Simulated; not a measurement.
# Where MgI₂ has its plasmon

MgI₂, trigonal, space group P3̄m1 (No. 164), a = 4.140 Å and c = 6.880 Å. The run used PBE, from independent transitions between the bands, on a mesh of 9 × 9 × 5 k-points, with Gaussian lines of 0.33 eV full width, widened afterwards by a Gaussian of 0.60 eV. The curves hold for a field along the optic axis.

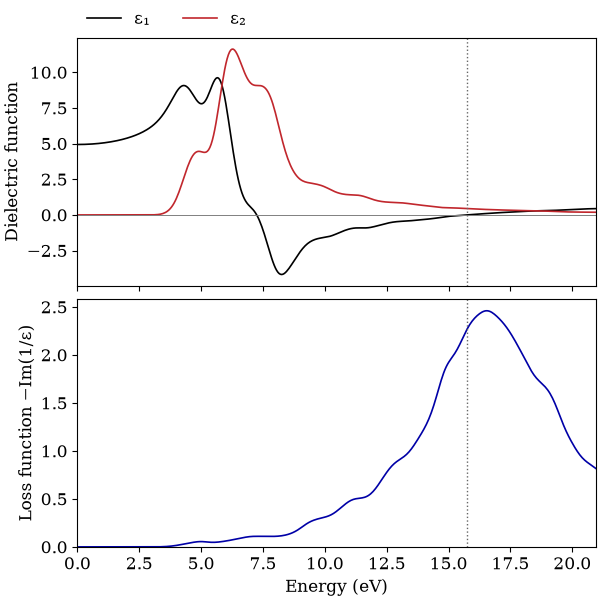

Of all losses up to 21 eV, where the spectrum ends, a fast electron suffers those of about 16.6 eV most readily: there the loss function peaks. Close by, at 15.8 eV (dotted), ε₁ rises through zero while ε₂ has fallen to 0.44: the mark of a plasmon.

The loss is that of the limit of small momentum transfer. Local fields are left out. PBE's too small a gap and the missing excitons shift and reshape the losses of so wide-gap a crystal, those near the onset most. Spin–orbit coupling, sizeable for I, isn't included.

Values given without a source come from calculations.

Measured cost: 32 s on 4 threads of Intel Xeon Platinum 8488C (Sapphire Rapids), shared host (SCF and optical response, PBE, MgI2, 3 atoms, k-mesh 6×6×4, cutoff 420 eV, dense mesh 9×9×5).
